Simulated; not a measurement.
# H2Cl (doublet): inputs that go wrong at distance H1–H2 along a hydrogen transfer = 0.790 Å

2 inputs are run for H2Cl (doublet) as typed; the log has to tell whether the result can be used and what must change.

Program: an electronic-structure code, Gaussian basis. Level of theory: the settings change from run to run. These are calculated values, not measurements.

12 further runs of the same task are left out: 2 for a mislabelled method, 1 that didn't finish, 9 set aside as unsound or not needed.

## (1) The geometry

The geometry derives from fragments relaxed apart (PBE0/def2-TZVP) and kept rigid, so it is no stationary point. A hydrogen atom is moved between rigid fragments.

3 atoms, charge 0, spin multiplicity 2.

Atoms are counted from 1 here; the program's logs count them from 0.

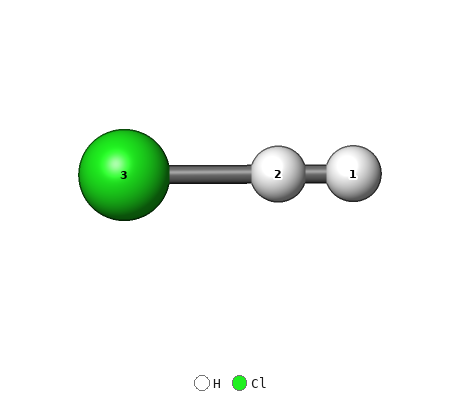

The geometry (hydrogen white, chlorine green); atoms are numbered from 1 in the order of the file.

## (2) Try 1

Input file in.yaml:

```yaml
crystal:
  periodic: [false, false, false]
  atoms:
    - {symbol: H, position_ang: [0.000000, 0.000000, -1.067000]}
    - {symbol: H, position_ang: [0.000000, 0.000000, -0.277000]}
    - {symbol: Cl, position_ang: [0.000000, 0.000000, 1.344000]}
basis:
  gaussian: {orbitals: cc-pVDZ}
magnetization: {spin_polarized: false, initial_magnetization: 1}
hamiltonian: {pseudopotentials: {relativity: scalar}}
correlation: {method: sc_nevpt2, electrons: outside_noble_gas, active_space: {window: {electrons: 1, orbitals: 2}, states: [{multiplicity: 2, weights: [1, 1, 1]}], root: 2}}
```

Started as:

```sh
> dft run in.yaml --threads 1 --pin off --events-out ev --progress --plain --max-ram 2393MiB
```

What it wrote:

```text
Functional definition: HF
  name "HF"
  cite "Fock, Z. Phys. 61, 126 (1930) doi:10.1007/BF01340294"
  parent pbe
  exchange = exact_x
  correlation = 0
470 factors; integrals over basis functions are off by at most 2.7e-7 eV
mean field evaluation 1: about -12565.7940 eV, gradient 8.3e0 eV
mean field evaluation 2: about -12565.7943 eV, gradient 8.3e0 eV
mean field evaluation 4: about -12566.3716 eV, gradient 1.2e0 eV
mean field evaluation 8: about -12566.4241 eV, gradient 3.2e-3 eV
mean field evaluation 16: about -12565.5157 eV, gradient 2.1e-4 eV
mean field evaluation 32: about -12565.5157 eV, gradient 1.7e-4 eV
mean field -12566.42408110 eV, -461.8075671522 hartree, gradient 2.6e-6 eV, S^2 0.750000; 7 other end points of the search recorded, 0 dependent functions left out
reference -12566.42408110 eV, -461.8075671522 hartree; 10, 9 occupied and 18, 19 virtual orbitals, 470 factors
Error: 3 states are sought, and the space of determinants holds 2 states of this symmetry and spin
```

Run time: 0.3 s. Hardware: 1 thread of Arm Neoverse V1, shared host.

**Diagnosis.** The run stopped with an error. It says: «3 states are sought, and the space of determinants holds 2 states of this symmetry and spin». Cure: ask for fewer states or enlarge the space.

## (3) Try 2

Input file in.yaml:

```yaml
crystal:
  periodic: [false, false, false]
  atoms:
    - {symbol: H, position_ang: [0.000000, 0.000000, -1.067000]}
    - {symbol: H, position_ang: [0.000000, 0.000000, -0.277000]}
    - {symbol: Cl, position_ang: [0.000000, 0.000000, 1.344000]}
basis:
  gaussian: {orbitals: "6-31G*"}
correlation: {method: sc_nevpt2, electrons: outside_noble_gas, active_space: {window: {electrons: 3, orbitals: 3}}}
magnetization: {spin_polarized: true, initial_magnetization: 1}
```

Same command.

What it wrote:

```text
Error: invalid value for `correlation.active_space`: it starts from restricted Hartree–Fock orbitals; set hamiltonian.xc: hf without magnetization.spin_polarized
```

It took 0.03 s on 1 thread of Arm Neoverse V1, shared host.

**Diagnosis.** The run was refused. An active space is asked on unrestricted orbitals. Fix: drop spin_polarized: true.

## (4) Summary

```csv
try,level,ended,cause,time
1,"NEVPT2(1,2)/cc-pVDZ",stopped by an error,"3 states are sought, and the space of determinants holds 2 states of this symmetry and spin",0.3 s
2,"NEVPT2(3,3)/6-31G*",refused,an active space is asked on unrestricted orbitals,0.03 s
```

1 stopped by an error, 1 refused.
